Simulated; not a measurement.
# Where Li_B puts its levels in the gap of BP (F-43m)

Charge states of Li_B in BP (F-43m), set against the band edges. Model: a cell of 54 host atoms with 1 B taken out and 1 Li put in.

Program: an electronic-structure code. Level of theory: place-levels on r2SCAN runs: charge-transition levels and formation energies with image-charge correction and potential alignment at the atomic sites; PAW set soft_1. Results are calculated unless marked as measured.

## 1. The starting structure

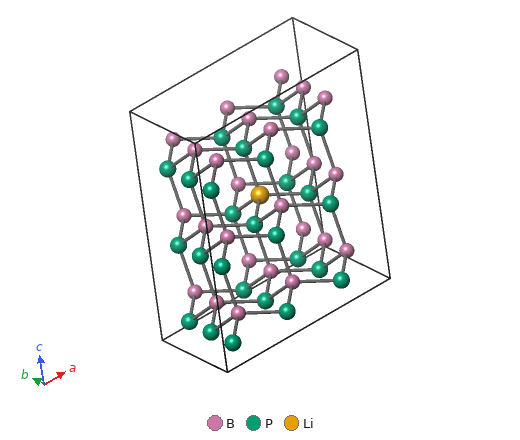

The starting structure, seen slightly off an axis (boron pink, phosphorus teal, lithium orange).

The cell holds 54 atoms: 26 B, 27 P and 1 Li. Cell: a = 9.623 Å, b = 9.623 Å, c = 9.623 Å, α = 60.0°, β = 60.0°, γ = 60.0°. It derives from BP (space group F-43m). Nearest the centre at fractional (0.667, 0.333, 0.667): Li47 at 0.00 Å, P22 at 1.96 Å, P40 at 1.96 Å, P24 at 1.96 Å, P28 at 1.96 Å, B41 at 3.21 Å, B35 at 3.21 Å, B29 at 3.21 Å.

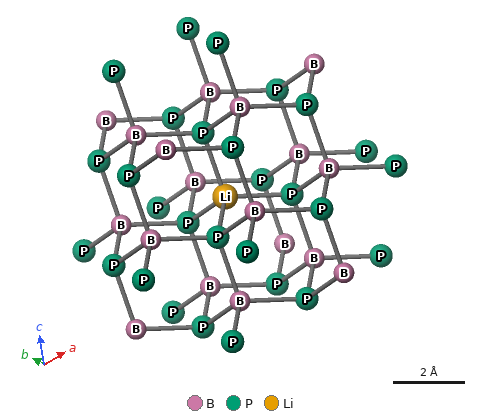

The atoms within 5 Å of the centre.

Known beforehand: the electronic dielectric constant, 9.31, and the static one, 9.42, computed on the host (DFPT, PBEsol, on the r2SCAN cell), and a cell off the functional's own equilibrium shifts the ionic part.

The cell's shortest repeat is 9.6 Å.

## 2. Charge states

A transition level is the Fermi level at which two charge states cost the same, so each charge needs its own total energy, at its own relaxed structure.

Random displacements of about 0.05 Å break the site symmetry at the start, so that the relaxation can reach a distorted minimum if there is one. Forces are taken on a 2×2×2 shifted mesh. The cell holds 2 electrons more than the neutral one, with a uniform background that keeps it neutral on the whole.

The sampling was tested on the host first: at the k-points planned (1x1x1 shifted 0.25 0.25 0.25) its energy lies 0.152 eV an atom from the dense-mesh value, so the final energies take a denser sampling.

One of the inputs; charge, spin and start change from state to state.

Contents of qm2.relax/input.yaml:

```yaml
crystal:
  lattice:
    - [0.0, 6.80455623, 6.80455623]
    - [6.80455623, 0.0, 6.80455623]
    - [6.80455623, 6.80455623, 0.0]
  atoms:
    - { symbol: B, position: [0.0, 0.0, 0.0] }
    - { symbol: P, position: [0.25, 0.25, 0.25] }
[... 2 atom lines left out ...]
    - { symbol: B, position: [0.0, 0.0, 0.66666667] }
    - { symbol: P, position: [0.25, 0.25, 0.91666667] }
[... 2 atom lines left out ...]
    - { symbol: B, position: [0.0, 0.33333333, 0.33333333] }
    - { symbol: P, position: [0.25, 0.58333333, 0.58333333] }
    - { symbol: B, position: [0.0, 0.33333333, 0.66666667] }
[... 10 atom lines left out ...]
    - { symbol: P, position: [0.58333333, 0.25, 0.58333333] }
[... 1 atom line left out ...]
    - { symbol: P, position: [0.58333333, 0.25, 0.91666667] }
    - { symbol: B, position: [0.33333333, 0.33333333, 0.0] }
    - { symbol: P, position: [0.58333333, 0.58333333, 0.25] }
[... 1 atom line left out ...]
    - { symbol: P, position: [0.58333333, 0.58333333, 0.58333333] }
    - { symbol: B, position: [0.33333333, 0.33333333, 0.66666667] }
[... 5 atom lines left out ...]
    - { symbol: B, position: [0.33333333, 0.66666667, 0.66666667] }
[... 1 atom line left out ...]
    - { symbol: B, position: [0.66666667, 0.0, 0.0] }
[... 2 atom lines left out ...]
    - { symbol: P, position: [0.91666667, 0.25, 0.58333333] }
    - { symbol: B, position: [0.66666667, 0.0, 0.66666667] }
[... 1 atom line left out ...]
    - { symbol: B, position: [0.66666667, 0.33333333, 0.0] }
[... 1 atom line left out ...]
    - { symbol: B, position: [0.66666667, 0.33333333, 0.33333333] }
[... 1 atom line left out ...]
    - { symbol: Li, position: [0.66666667, 0.33333333, 0.66666667] }
[... 3 atom lines left out ...]
    - { symbol: B, position: [0.66666667, 0.66666667, 0.33333333] }
[... 1 atom line left out ...]
    - { symbol: B, position: [0.66666667, 0.66666667, 0.66666667] }
    - { symbol: P, position: [0.91666667, 0.91666667, 0.91666667] }
  host:
    repeats: [3, 3, 3]
    atoms:
      - { symbol: B, position: [0.0, 0.0, 0.0] }
      - { symbol: P, position: [0.75, 0.75, 0.75] }
total_charge: -2
basis:
  ecutwfc: 500
  xc_grid: 2
hamiltonian:
  xc: r2scan
  pseudopotentials: { kind: paw, paw: { folder: soft_1 } }
kpoints:
  mp_grid: { grid: [2, 2, 2], shift: [0.5, 0.5, 0.5] }
scf:
  occupations: { method: fixed }
  max_iter: 60
output:
  forces: true
  charged_corrections:
    epsilon: 9.31
    static_epsilon: 9.42
    defect_position: [0.666667, 0.333333, 0.666667]
relax:
  f_tol: 0.02
  max_steps: 80
  random_displacement: { amplitude: 0.05, seed: 626 }
checkpoint:
  write: "../qm2.relax.run"
  compress: false
  write_wavefunctions: true
  write_every: 100000
```

Launch:

```bash
$ dft run input.yaml --threads 4 --pin off --max-ram 7536MiB --backend cpu --events-out ev --progress --plain --runs-dir out
```

The run of this state that the levels use, under r2SCAN:

Contents of qm2.point/input.yaml:

```yaml
crystal:
  checkpoint: "../qm2.relax.run"
  host: checkpoint
total_charge: -2
basis:
  ecutwfc: 500
  xc_grid: 2
hamiltonian:
  xc: r2scan
  pseudopotentials: { kind: paw, paw: { folder: soft_1 } }
kpoints:
  mp_grid: { grid: [2, 2, 2], shift: [0.5, 0.5, 0.5] }
scf:
  occupations: { method: fixed }
  max_iter: 60
output:
  forces: true
  eigenvalues: true
  charged_corrections:
    epsilon: 9.31
    static_epsilon: 9.42
    defect_position: [0.666667, 0.333333, 0.666667]
  eigenstates: { localisation: true }
  populations: true
checkpoint:
  read: "../qm2.relax.run"
  write: "../qm2.point.run"
  compress: false
  write_wavefunctions: false
  write_every: 100000
```

Relaxations under r2SCAN at a 2×2×2 shifted mesh; times on 4 threads of Arm Neoverse V1, shared host:

```csv
charge,moment (μB),occupations,outcome,steps,largest displacement against the far atoms (Å),time
−2,0,fixed,converged,5,0.11,2.3 min
−1,1,fixed,converged,7,0.15,10 min
0,0,fixed,converged,8,0.22,3.8 min
0,2,fixed,converged,6,0.23,6.6 min
+1,1,fixed,converged,8,0.26,8.8 min
+1,3,fixed,converged,6,0.24,7.1 min
```

Single points under r2SCAN at a 2×2×2 shifted mesh; times on 4 threads of Arm Neoverse V1, shared host:

```csv
charge,moment (μB),occupations,outcome,time
−2,0,fixed,converged,27 s
−1,1,fixed,converged,57 s
0,0,fixed,converged,28 s
0,2,fixed,converged,63 s
+1,1,fixed,converged,57 s
+1,3,fixed,converged,57 s
```

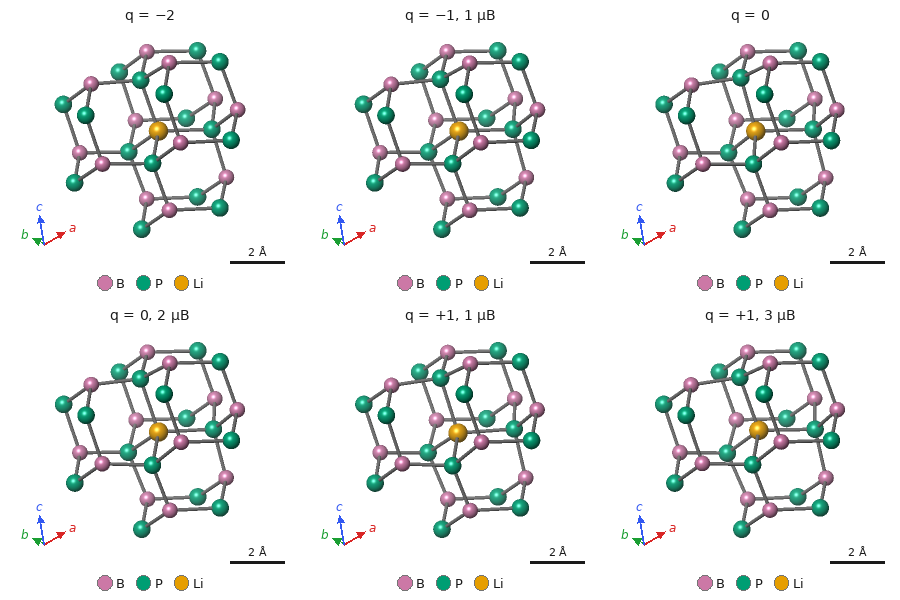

The structures near the centre after relaxation with r2SCAN, by charge.

Distances (Å) from Li47 to the nearest atoms after relaxation with r2SCAN:

```csv
charge,moment (μB),1.,2.,3.,4.,5.,6.
−2,0,P 2.08,P 2.08,P 2.08,P 2.08,B 3.22,B 3.22
−1,1,P 2.08,P 2.11,P 2.12,P 2.14,B 3.20,B 3.20
0,0,P 2.08,P 2.13,P 2.14,P 2.24,B 3.11,B 3.12
0,2,P 2.14,P 2.16,P 2.16,P 2.16,B 3.19,B 3.19
+1,1,P 2.13,P 2.18,P 2.21,P 2.22,B 3.15,B 3.16
+1,3,P 2.19,P 2.19,P 2.19,P 2.21,B 3.18,B 3.18
```

## 3. Levels against the band edges, r2SCAN

A charged cell interacts with its images and the background, and its potential has another zero than the host's. place-levels removes the first by a point-charge model, screened by the static dielectric constant since the ions have relaxed around the charge, and the second by comparing potentials at atoms far from the defect.

The host is a run of the defect-free crystal in the same cutoffs, grids and k-points, so that basis and sampling errors cancel in part in the differences. The host is run in a cell of 2 atoms on a matching mesh. Its band edges are searched through the zone by a band path, so the gap is smaller than, or equal to, that on the mesh. Chemical potentials are energies per atom of B (alpha-rhombohedral (B12)) and Li (bcc), run with the same functional and cutoff.

Contents of levels.point.yaml:

```yaml
host:
  run: host.point.run
states: [qm2.point.run, qm1_M1.point.run, q0.point.run, q0_M2.point.run, qp1_M1.point.run, qp1_M3.point.run]
geometry_from:
  qm2.point.run: qm2.relax.run
  qm1_M1.point.run: qm1_M1.relax.run
  q0.point.run: q0.relax.run
  q0_M2.point.run: q0_M2.relax.run
  qp1_M1.point.run: qp1_M1.relax.run
  qp1_M3.point.run: qp1_M3.relax.run
  host.point.run: host.relax.run
chemical_potentials:
  B:
    energy: -156.554104
    dataset: <sha256 of the dataset>
  Li:
    energy: -205.132397
    dataset: <sha256 of the dataset>
epsilon: 9.31
static_epsilon: 9.42
vertical:
  - { from: qm1_M1.point.run, to: qm1_M1.point_neutral.run }
  - { from: qp1_M1.point.run, to: qp1_M1.point_neutral.run }
```

Launch:

```bash
$ dft place-levels levels.point.yaml -- --threads 4 --pin off --max-ram 7536MiB
```

Numbers of over 12 decimals in the logs are rounded to 6 here.

Output:

```text
[... repeated set-up lines and file paths are left out, and long positions are rounded to six places ...]
(+1/0) 0.009 eV beneath the valence edge, in the valence band
(0/-1) 0.565 eV above the valence edge, 0.842 eV under the conduction edge
(-1/-2) 1.062 eV above the valence edge, 0.346 eV under the conduction edge
formation energy of charge +1: +3.980 eV with the Fermi level at the valence edge
formation energy of charge 0: +3.971 eV with the Fermi level at the valence edge
formation energy of charge -1: +4.536 eV with the Fermi level at the valence edge
formation energy of charge -2: +5.598 eV with the Fermi level at the valence edge
vertical -1 to 0: no energy, since no alignment is typed
  the change from vertical[0].from (qm1_M1.point.run) to vertical[0].to (qm1_M1.point_neutral.run): by its potential at epsilon 9.31 it stands at 0.625 0.290 0.626, with an rms radius of about 3.1 Å (1.8 1.8 1.8 Å across the planes of the cell's vectors); [...]
vertical +1 to 0: no energy, since no alignment is typed
  the change from vertical[1].from (qp1_M1.point.run) to vertical[1].to (qp1_M1.point_neutral.run): by its potential at epsilon 9.31 it stands at 0.601 0.267 0.600, with an rms radius of about 2.1 Å (1.1 1.3 1.2 Å across the planes of the cell's vectors); [...]
  edges by r2scan, gap 1.407 eV; the host is sampled to repeats of 19.25 Å
  the defect's cells are sampled to repeats of 19.25 Å, like sampling
  charge +1: -24804.4185 eV with its correction of +0.030 eV, at epsilon 9.42, aligned at sites: -0.2272 eV, mean over 19 atomic sites at or beyond 4.81 Å from the defect at [0.6667, 0.3333, 0.6667], with +0.000000 for the charge's moments and without [...]
  charge 0: +0.000 eV for its dipole among its images, +0.000 omitted
  charge -1: -24785.4034 eV with its correction of +0.342 eV, at epsilon 9.42, aligned at sites: -0.0849 eV, mean over 19 atomic sites at or beyond 4.81 Å from the defect at [0.6667, 0.3333, 0.6667], with -0.000000 for the charge's moments and without [...]
  charge -2: -24775.1122 eV with its correction of +1.085 eV, at epsilon 9.42, aligned at sites: -0.0275 eV, mean over 19 atomic sites at or beyond 4.81 Å from the defect at [0.6667, 0.3333, 0.6667], with +0.000000 for the charge's moments and without [...]
  charge +1: states[5] (qp1_M3.point.run) stands 0.381 eV higher, with a moment of 3.00 μB against 1.00
  charge 0: states[2] (q0.point.run) stands 0.116 eV higher, with a moment of 0.00 μB against 2.00
  of states[4] (qp1_M1.point.run): its alignment with the host at atomic sites is doubtful: the mean over the far sites moves by -0.1252 eV from their farther parts to their nearer, more than 0.05 eV. [...]
  of states[3] (q0_M2.point.run): stability_check_not_made
  of states[1] (qm1_M1.point.run): it parts from the run at its places by a charge that spreads by about 1.8 Å along one vector (1.4 Å or more is wide), by its potential at epsilon 9.31, taken for that of held ions (one typed too small widens it), where the [...]
  of states[0] (qm2.point.run): how wide its charge is, is not read beside other atoms or cores, and a band state would take no correction. [...]
  of states[5] (qp1_M3.point.run): how wide its charge is, is not read beside other atoms or cores, and a band state would take no correction. [...]
  of states[2] (q0.point.run): band_overlap_at_count; of the run under geometry_from: band_overlap_at_count
  of vertical[0].from (qm1_M1.point.run): band_overlap_at_count; stability_check_not_made; of the run under geometry_from: band_overlap_at_count; [...]
  of vertical[0].to (qm1_M1.point_neutral.run): band_overlap_at_count
  of vertical[1].from (qp1_M1.point.run): band_overlap_at_count; stability_check_not_made; of the run under geometry_from: band_overlap_at_count
  of vertical[1].to (qp1_M1.point_neutral.run): band_overlap_at_count
```

It took 0.6 s on 4 threads of Arm Neoverse V1, shared host.

Levels between the charges placed, in eV above the valence top:

```csv
,gap (eV),(+1/0),(0/−1),(−1/−2)
r2SCAN,1.41,-0.01,0.57,1.06
```

Corrections by state:

```csv
charge,moment (μB),image terms and alignment (eV),band filling (eV),ε used,"over the lowest of its charge, as the program ranks them, band filling apart (eV)"
+1,1.0,0.030,-,9.42,0.000
0,2.0,0.000,-,-,0.000
−1,1.0,0.342,-,9.42,0.000
−2,0.0,1.085,-,9.42,0.000
+1,3.0,0.056,-,9.42,0.381
0,0.0,0.000,-,-,0.116
```

The charged structures listed were also run neutral, and place-levels reads from each pair, by the potential or the spins, how wide the charge is by which they differ; that can be the carrier of either run.

```csv
charge,rms radius (Å),spread where it is widest against the cell (Å),wide from (Å),reading
+1,2.1,1.34,1.36,narrow
−1,3.1,1.84,1.36,wide
```

The neutral runs of these pairs need not share the spin of the lowest neutral state, and very wide values only mean spread over the cell.

From the program's caveats on the states, each cut to its opening words:

- charge +1 (1 μB): its alignment with the host at atomic sites is doubtful: the mean over the far sites moves by -0.1252 eV from their farther parts to their nearer, more than [...]
- charge +1 (1 μB), −1 (1 μB), 0: filled levels lie above empty ones at the fixed electron count
- charge +1 (1 μB), 0 (2 μB), −1 (1 μB), +1 (3 μB): flagged: stability check not made
- charge −1 (1 μB): it parts from the run at its places by a charge that spreads by about 1.8 Å along one vector (1.4 Å or more is wide), by its potential at epsilon 9.31, taken [...]
- charge −1 (1 μB): its alignment with the host at atomic sites is doubtful: the mean over the far sites moves by +0.1331 eV from their farther parts to their nearer, more than [...]
- charge −2, +1 (3 μB): how wide its charge is, is not read beside other atoms or cores, and a band state would take no correction
- charge −2: its alignment with the host at atomic sites is doubtful: the mean over the far sites moves by +0.2555 eV from their farther parts to their nearer, more than [...]
- charge +1 (3 μB): its alignment with the host at atomic sites is doubtful: the mean over the far sites moves by -0.1220 eV from their farther parts to their nearer, more than [...]
- charge +1 (3 μB): its moments are held at its close (magnetization.spin_locking), by a field of 0.067 eV a Bohr magneton, and its energy and levels are of the state that this [...]

The host's formation energy from the elements is -0.484 eV per atom; it sets how far the chemical potentials can move.

Limit set by the element alone; other compounds of these elements are not counted. Chemical potentials from the elements' reference states: B 0.00 eV, P -0.97 eV, Li 0.00 eV. Formation energies (B-rich), with the Fermi level at the valence top and at the conduction bottom (gap 1.41 eV):

```csv
charge,at valence top (eV),at conduction bottom (eV),correction included (eV)
+1,3.98,5.39,0.03
0,3.97,3.97,0.00
−1,4.54,3.13,0.34
−2,5.60,2.78,1.08
```

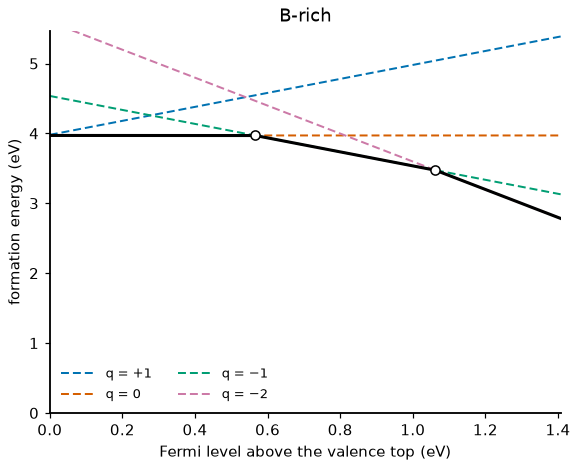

Formation energy against Fermi level; the thick line follows the lowest charge state and circles mark the transition levels.

Limit set by the element alone; other compounds of these elements are not counted. Chemical potentials from the elements' reference states: P 0.00 eV, B -0.97 eV, Li 0.00 eV. Formation energy by charge state (P-rich; gap 1.41 eV):

```csv
charge,at valence top (eV),at conduction bottom (eV),correction included (eV)
+1,3.01,4.42,0.03
0,3.00,3.00,0.00
−1,3.57,2.16,0.34
−2,4.63,1.82,1.08
```

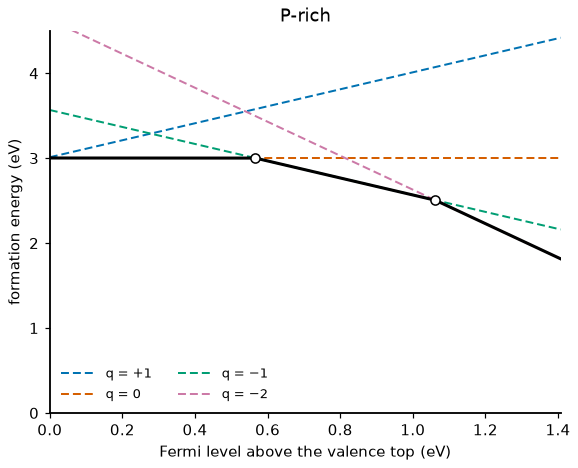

Formation energy against Fermi level; the thick line follows the lowest charge state and circles mark the transition levels.

## 4. What came out

```yaml
gap_of_the_host: 1.41 eV (r2SCAN)
level_plus_1_over_0: 0.01 eV below the valence top
level_0_minus_1: 0.57 eV above the valence top
level_minus_1_minus_2: 1.06 eV above the valence top
lowest_of_the_charges_placed_just_above_the_valence_top_0p02_ev: 0
lowest_of_the_charges_placed_just_below_the_conduction_bottom_0p02_ev: −2
lowest_formation_energy_at_mid_gap_of_the_charges_run_b_rich: 3.83 eV
lowest_formation_energy_at_mid_gap_of_the_charges_run_p_rich: 2.86 eV
```

Of the charges placed (−2, −1, 0 and +1), the lowest changes at 0.57 eV (0/−1) and 1.06 eV (−1/−2) above the valence top, in a gap of 1.41 eV. (−1/−2) lies nearer to a band edge than the share of the finite-size correction in it (0.74 eV), and that correction holds for a localised charge alone. (+1/0) lies 0.01 eV from a band edge, less than the doubt on such levels. Charges below −2 were not placed, so these runs say nothing of levels that involve them. States placed: +1 at 1 μB and 3 μB; 0 at 2 μB and 0 μB; −1 at 1 μB; −2 at 0 μB. Other spin states or structures, where not listed, weren't placed. Li is taken at its element; compounds, which aren't counted here, bound the chemical potentials and would shift these formation energies. The program doubts the alignment of potentials for at least one state, a sign that the cell is small. Limits: r2SCAN makes the gap too small and tends to spread out bound carriers.

[Logs are printed without paths, hosts, clocks, repeated set-up lines and the standing remarks that a program may print on its own settings, such as how far it seeks lower states.]

[Hosts, paths, dates, database ids (printed as entryN), source tags and the programs' standing remarks are cut or masked in the printed files.]

[Where a table of states has a column of steps, it counts the stored structures, which are thinned; the runs took as many ionic steps or more.]

[A defect's name tells the site on which it was built; relaxed atoms can leave that site.]

[For some hosts the program warned that the k-mesh of the response run may be too coarse for force constants and the static dielectric constant; such warnings are not shown here.]
